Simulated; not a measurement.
**YOs2Si2: geometry relaxation (part 1 of 2)**

- system: YOs2Si2 (I4/mmm, 5 atoms in the cell)
- method: DFT r2SCAN, scalar-relativistic, plane waves, PAW, no spin polarisation

The structure derives from an entry of the Crystallography Open Database. It belongs to a series of runs on one base structure; here: the database's cell, atoms relaxed. Figures and captions count atoms from 1; the log counts them from 0 in places.

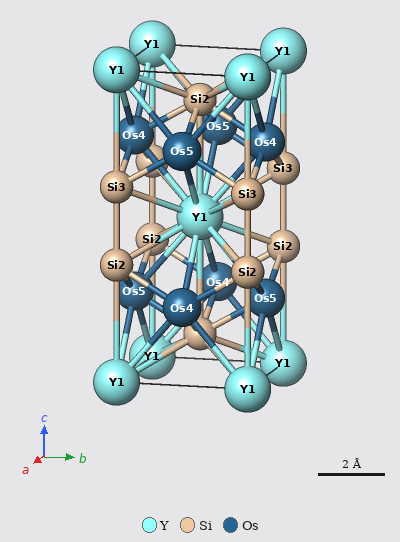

The input geometry (ball-and-stick view of the cell 2 times as large as that of the calculation, set on its symmetry axes, seen slightly off an axis; atoms are numbered from 1 in the order of the input). An atom can appear more than once, as a periodic image.

The input:
```yaml
crystal:
  lattice:
    - [-2.0677, 2.0677, 4.8454]
    - [2.0677, -2.0677, 4.8454]
    - [2.0677, 2.0677, -4.8454]
  atoms:
    - { symbol: "Y", position: [0.0, 0.0, 0.0] }
    - { symbol: Si, position: [0.375, 0.375, 0.0] }
    - { symbol: Si, position: [0.625, 0.625, 0.0] }
    - { symbol: Os, position: [0.75, 0.25, 0.5] }
    - { symbol: Os, position: [0.25, 0.75, 0.5] }
basis:
  ecutwfc: 500
kpoints:
  mp_grid: { grid: [12, 12, 12] }
hamiltonian:
  xc: r2scan
scf:
  occupations: { method: gaussian, width: 0.1 }
output:
  forces: true
  stress: true
  eigenvalues: true
  write_density: true
  write_potential: true
  elf: true
  volumetric_format: npy
relax:
  adjacent_minimum: "off"
  f_tol: 0.01
  max_steps: 40
```

Hardware: 1 thread of Arm Neoverse V1, 24 GiB of memory available, shared host.

Run as:
```bash
dft run input.yaml --threads 1 --pin off --max-ram 2560MiB --backend cpu --events-out ev --progress --plain --runs-dir out
```

Output:
```
Warning: output.stress: scf.convergence.dr2_threshold = 1e-7 eV (the SCF's general default) is looser than the 5e-10 eV advised for a printed stress (1e-10 eV for each atom of the cell: 5). What an SCF threshold leaves in a stress goes as its square root, and in the free energy as the threshold itself, and one threshold admits the most on a small cell: of the crystals measured, under no hybrid functional and no lock of the moments, on runs that ended without the residual-converged pass, on stresses that held no estimate of that error, the worst erred by over 100 MPa in a component at 1e-7 eV an atom and by under 5 at 1e-10. Every solve of this run answers to scf.convergence.dr2_threshold, and the tensor of one is reported: a single SCF on the reported geometry and on this run's grids (its basis.xc_grid and basis.ecutrho_ratio typed), with scf.convergence.dr2_threshold at 5e-10 eV or tighter, prints it and tightens no other solve. Else set scf.convergence.dr2_threshold to 5e-10 eV or tighter. The threshold is an SCF's pass mark: one that does not reach it within its budget of iterations ends unconverged, or closes short of it on a stop that the run arms, and scf.convergence.dr2_threshold's page says what that costs each kind of run
Engine: dft, aarch64-unknown-linux-gnu
Pseudopotentials: kind: paw
Pseudopotential: Y, paw, valence charge 11, recommended cutoff 500 eV (meta_gga), Y.paw
Pseudopotential: Si, paw, valence charge 4, recommended cutoff 500 eV (meta_gga), Si.paw
Pseudopotential: Os, paw, valence charge 16, recommended cutoff 500 eV (meta_gga), Os.paw
Functional definition: r2SCAN
  parameter k0 = 0.174
  parameter k1 = 0.065
  parameter a1 = 4.9479
  exchange = r2scan_x(k0 = k0, k1 = k1, a1 = a1)
  correlation = r2scan_c
Crystal: 5 atoms, lattice volume = 82.864 Å³
Basis set: ecut = 500 eV, 2121 PW (Γ), exchange–correlation on 180×180×180 points (64 copies of the dense FFT grid, shifted against one another)
Bands: 31, of which v1, the nominal top of the filled ones, is band 26 counted from 1 (25 counted from 0)
Symmetry: 16 space group operations
Space group: I4/mmm (ITA 139), of the structure as read, at distance tolerance 4.4e-5 Å
k-points: 163 of 1728
Non-local potential: Y, projectors of the file, l = 0: 3, l = 1: 2, l = 2: 2, l = 3: 1
Non-local potential: Si, projectors of the file, l = 0: 2, l = 1: 2, l = 2: 2
Non-local potential: Os, projectors of the file, l = 0: 3, l = 1: 2, l = 2: 2, l = 3: 1
PAW form: soft (Blöchl's): semilocal exchange-correlation on the pseudo side does not see the compensation charge
PAW frozen core: Y, regenerated for the run's functional (the file was generated under x = pbe(κ = 0.804, μ = 0.2195149727645171), c = pbe(β = 0.06672455060314922))
PAW frozen core: Si, regenerated for the run's functional (the file was generated under x = pbe(κ = 0.804, μ = 0.2195149727645171), c = pbe(β = 0.06672455060314922))
PAW frozen core: Os, regenerated for the run's functional (the file was generated under x = pbe(κ = 0.804, μ = 0.2195149727645171), c = pbe(β = 0.06672455060314922))
PAW one-centre angular grid: Y, 590 points (default); XC on 160 Gauss nodes
PAW one-centre angular grid: Si, 302 points (default); XC on 160 Gauss nodes
PAW one-centre angular grid: Os, 590 points (default); XC on 160 Gauss nodes
Initial density: superposition of atomic densities (neutral atoms: chi_scale 0, normalization atom), corrected by the library's trained network
Initial wavefunctions: pseudopotential atomic-orbital guess
Functional: x = r2scan, c = r2scan; τ floored in thin density (d = 2e-4 eV/Å³)
SCF iter   1: F=—  HF=-27937.012611 eV  |F-HF|=—  |Δ(HF+E_count)|=         —  Δρ=1.46e-2  dr2=3.93e-1  dr2_τ=1.29e-1  ethr=1.77e-3  ⟨swp⟩=5.4  Hψ=20475  notcnv=0
preconditioner: auto → Kerker (q_TF=auto, 2.516 Å⁻¹)  [metal: Δε(μ)=0.006 eV  Ē_g=10.128 eV  σ=0.100 eV  W_gap=0.03  n_scr=30 (ndim 8)  ℏωp=23.4 eV  f_vac=0.000  D(μ)=2.36/eV (n_scr^D=14)]
SCF iter   2: F=—  HF=-27937.036902 eV  |F-HF|=—  |Δ(HF+E_count)|=   2.43e-2  Δρ=4.62e-3  dr2=2.65e-2  dr2_τ=1.43e-2  ethr=7.71e-4  ⟨swp⟩=2.5  Hψ=8340  notcnv=0  defer=148
SCF iter   3: F=—  HF=-27937.039884 eV  |F-HF|=—  |Δ(HF+E_count)|=   2.98e-3  Δρ=2.40e-3  dr2=7.30e-3  dr2_τ=2.42e-4  ethr=5.20e-5  ⟨swp⟩=1.4  Hψ=4984  notcnv=0  defer=148
SCF iter   4: F=—  HF=-27937.039548 eV  |F-HF|=—  |Δ(HF+E_count)|=   3.36e-4  Δρ=5.21e-4  dr2=1.92e-4  dr2_τ=1.67e-5  ethr=1.43e-5  ⟨swp⟩=2.5  Hψ=7827  notcnv=0  defer=148
SCF iter   5: F=—  HF=-27937.039689 eV  |F-HF|=—  |Δ(HF+E_count)|=   1.42e-4  Δρ=1.72e-4  dr2=6.87e-5  dr2_τ=4.14e-6  ethr=3.77e-7  ⟨swp⟩=2.0  Hψ=7268  notcnv=0  defer=148
SCF iter   6: F=-27937.039689 eV  HF=-27937.039688 eV  |F-HF|=5.36e-7  |Δ(HF+E_count)|=   1.25e-6  Δρ=3.26e-5  dr2=9.16e-7  dr2_τ=5.18e-8  ethr=4.90e-9  ⟨swp⟩=12.6  Hψ=39921  notcnv=0
SCF 1 converged in 6 iterations: F = -27937.039689 eV  dr2 = 9.16e-7
  greatest PAW one-centre occupation: 1.000 electrons in one spin orbital (limit 2), on the Os atom at site 4 (counted from 0), in its partial waves of l = 0
relax step   1: F+E_penalty+E_count = -27937.03968866 eV  Δ(F+E_penalty+E_count) = +0.000e0 eV  max|allowed force component| = 6.958e-1 eV/Å  Δτ_max = 0.0000 Å  (6 SCF iters, dr2 threshold 2.50e-6 eV, accepted)
Initial density: handed on by an earlier stage of this run
Initial wavefunctions: those handed on with the density
iter 1 solved again at ethr=3.13e-5 eV; its pass at ethr=3.10e-3 eV (dr2=1.60e-2 eV) is discarded
SCF iter   1: F=—  HF=-27937.063793 eV  |F-HF|=—  |Δ(HF+E_count)|=         —  Δρ=2.49e-3  dr2=1.54e-2  dr2_τ=1.05e-3  ethr=3.13e-5  ⟨swp⟩=1.3  Hψ=14750  notcnv=0  defer=144
preconditioner: auto → Kerker (q_TF=auto, 2.516 Å⁻¹)  [metal: Δε(μ)=0.005 eV  Ē_g=10.148 eV  σ=0.100 eV  W_gap=0.03  n_scr=30 (ndim 8)  ℏωp=23.4 eV  f_vac=0.000  D(μ)=2.39/eV (n_scr^D=14)]
SCF iter   2: F=—  HF=-27937.062153 eV  |F-HF|=—  |Δ(HF+E_count)|=   1.64e-3  Δρ=1.03e-3  dr2=1.82e-3  dr2_τ=4.30e-4  ethr=3.02e-5  ⟨swp⟩=2.3  Hψ=6213  notcnv=0  defer=144
SCF iter   3: F=—  HF=-27937.061938 eV  |F-HF|=—  |Δ(HF+E_count)|=   2.15e-4  Δρ=4.80e-4  dr2=5.04e-4  dr2_τ=3.06e-5  ethr=3.56e-6  ⟨swp⟩=1.4  Hψ=5241  notcnv=0  defer=144
SCF iter   4: F=—  HF=-27937.061833 eV  |F-HF|=—  |Δ(HF+E_count)|=   1.05e-4  Δρ=8.96e-5  dr2=6.75e-6  dr2_τ=2.09e-7  ethr=9.88e-7  ⟨swp⟩=2.0  Hψ=6814  notcnv=0  defer=144
SCF iter   5: F=-27937.061833 eV  HF=-27937.061834 eV  |F-HF|=1.34e-6  |Δ(HF+E_count)|=   7.90e-7  Δρ=2.98e-5  dr2=2.15e-6  dr2_τ=1.12e-7  ethr=1.32e-8  ⟨swp⟩=13.3  Hψ=38283  notcnv=0
SCF 2 converged in 5 iterations: F = -27937.061833 eV  dr2 = 2.15e-6
  Residual-converged pass: ⟨swp⟩=1.0  Hψ=5707  notcnv=0  max |occ|·‖R‖ = 7.1e-9 eV (tolerance 1.0e-8 eV)  dr2=2.15e-6  dr2_τ=1.12e-7  dr2_onsite=1.53e-8  max |Δocc| = 5.5e-10
relax step   2: F+E_penalty+E_count = -27937.06183251 eV  Δ(F+E_penalty+E_count) = -2.214e-2 eV  max|allowed force component| = 2.411e-1 eV/Å  Δτ_max = 0.0237 Å  (5 SCF iters, dr2 threshold 3.03e-5 eV, accepted)
SCF iter   1: F=—  HF=-27937.065340 eV  |F-HF|=—  |Δ(HF+E_count)|=         —  Δρ=1.29e-3  dr2=4.09e-3  dr2_τ=2.96e-4  ethr=9.28e-5  ⟨swp⟩=2.0  Hψ=10227  notcnv=0  defer=131
preconditioner: auto → Kerker (q_TF=auto, 2.516 Å⁻¹)  [metal: Δε(μ)=0.008 eV  Ē_g=10.162 eV  σ=0.100 eV  W_gap=0.05  n_scr=30 (ndim 8)  ℏωp=23.4 eV  f_vac=0.000  D(μ)=2.33/eV (n_scr^D=14)]
SCF iter   2: F=—  HF=-27937.064920 eV  |F-HF|=—  |Δ(HF+E_count)|=   4.19e-4  Δρ=5.27e-4  dr2=4.70e-4  dr2_τ=1.13e-4  ethr=8.02e-6  ⟨swp⟩=1.0  Hψ=6358  notcnv=0  defer=131
SCF iter   3: F=—  HF=-27937.064954 eV  |F-HF|=—  |Δ(HF+E_count)|=   3.33e-5  Δρ=2.49e-4  dr2=1.33e-4  dr2_τ=7.78e-6  ethr=9.22e-7  ⟨swp⟩=1.4  Hψ=5255  notcnv=0  defer=131
SCF iter   4: F=-27937.064926 eV  HF=-27937.064926 eV  |F-HF|=2.97e-7  |Δ(HF+E_count)|=   2.73e-5  Δρ=4.66e-5  dr2=1.88e-6  dr2_τ=6.92e-8  ethr=7.12e-9  ⟨swp⟩=12.5  Hψ=41368  notcnv=0
SCF 3 converged in 4 iterations: F = -27937.064926 eV  dr2 = 1.88e-6
relax step   3: F+E_penalty+E_count = -27937.06492615 eV  Δ(F+E_penalty+E_count) = -3.094e-3 eV  max|allowed force component| = 4.533e-3 eV/Å  Δτ_max = 0.0132 Å  (4 SCF iters, dr2 threshold 3.63e-6 eV, accepted)
iter 1 solved again at ethr=3.69e-9 eV; its pass at ethr=3.10e-3 eV (dr2=1.88e-6 eV) is discarded
SCF iter   1: F=—  HF=-27937.064926 eV  |F-HF|=—  |Δ(HF+E_count)|=         —  Δρ=4.66e-5  dr2=1.88e-6  dr2_τ=6.94e-8  ethr=3.69e-9  ⟨swp⟩=1.0  Hψ=14018  notcnv=0
preconditioner: auto → Kerker (q_TF=auto, 2.516 Å⁻¹)  [metal: Δε(μ)=0.013 eV  Ē_g=10.158 eV  σ=0.100 eV  W_gap=0.07  n_scr=30 (ndim 8)  ℏωp=23.4 eV  f_vac=0.000  D(μ)=2.37/eV (n_scr^D=14)]
SCF iter   2: F=—  HF=-27937.064927 eV  |F-HF|=—  |Δ(HF+E_count)|=   6.35e-8  Δρ=2.70e-5  dr2=8.17e-7  dr2_τ=5.79e-8  ethr=3.68e-9  ⟨swp⟩=2.0  Hψ=6679  notcnv=0
SCF iter   3: F=—  HF=-27937.064927 eV  |F-HF|=—  |Δ(HF+E_count)|=   8.56e-8  Δρ=1.31e-5  dr2=2.29e-7  dr2_τ=1.18e-8  ethr=1.60e-9  ⟨swp⟩=1.0  Hψ=4910  notcnv=0
SCF iter   4: F=-27937.064927 eV  HF=-27937.064927 eV  |F-HF|=7.13e-9  |Δ(HF+E_count)|=   4.28e-8  Δρ=2.90e-6  dr2=1.66e-8  dr2_τ=1.12e-9  ethr=1.96e-10  ⟨swp⟩=8.7  Hψ=30788  notcnv=0
SCF 4 converged in 4 iterations: F = -27937.064927 eV  dr2 = 1.66e-8
relax step   4: F+E_penalty+E_count = -27937.06492663 eV  Δ(F+E_penalty+E_count) = -4.814e-7 eV  max|allowed force component| = 4.085e-3 eV/Å  Δτ_max = 0.0000 Å  (4 SCF iters, accepted)
iter 1 solved again at ethr=3.20e-11 eV; its pass at ethr=3.10e-3 eV (dr2=1.63e-8 eV) is discarded
SCF iter   1: F=—  HF=-27937.064927 eV  |F-HF|=—  |Δ(HF+E_count)|=         —  Δρ=2.90e-6  dr2=1.67e-8  dr2_τ=1.12e-9  ethr=3.20e-11  ⟨swp⟩=1.0  Hψ=19473  notcnv=0
SCF iter   2: F=-27937.064927 eV  HF=-27937.064927 eV  |F-HF|=4.91e-10  |Δ(HF+E_count)|=  4.73e-11  Δρ=1.68e-6  dr2=4.74e-9  dr2_τ=3.46e-10  ethr=3.20e-11  ⟨swp⟩=6.9  Hψ=24946  notcnv=0
SCF 5 converged in 2 iterations: F = -27937.064927 eV  dr2 = 4.74e-9
```

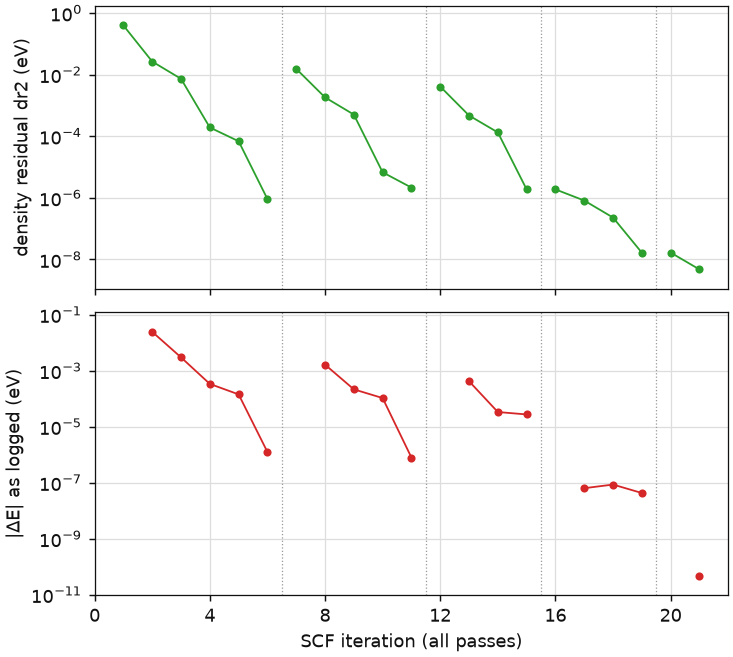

Convergence of the self-consistent field: density residual dr2 and size of the energy change against the SCF iteration. Dotted lines part the SCF passes that the log prints in full.

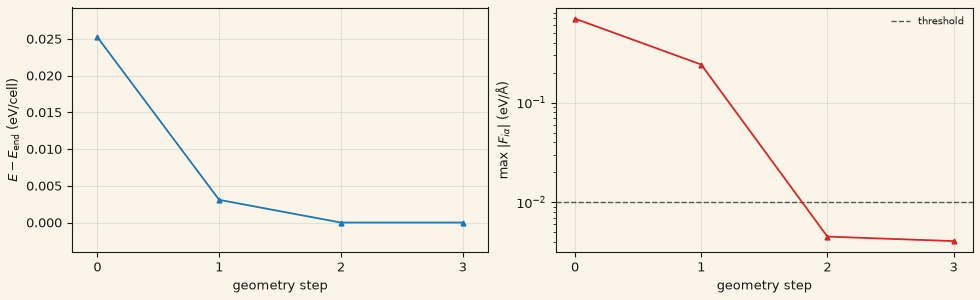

Progress of the relaxation, step by step (the first geometry is step 0 here and step 1 in the log).

Time and hardware: the r2SCAN relaxation behind this (5 atoms in its input) took 3.7 min of wall time on one thread of Arm Neoverse V1. The machine was shared, and the program was a development build.
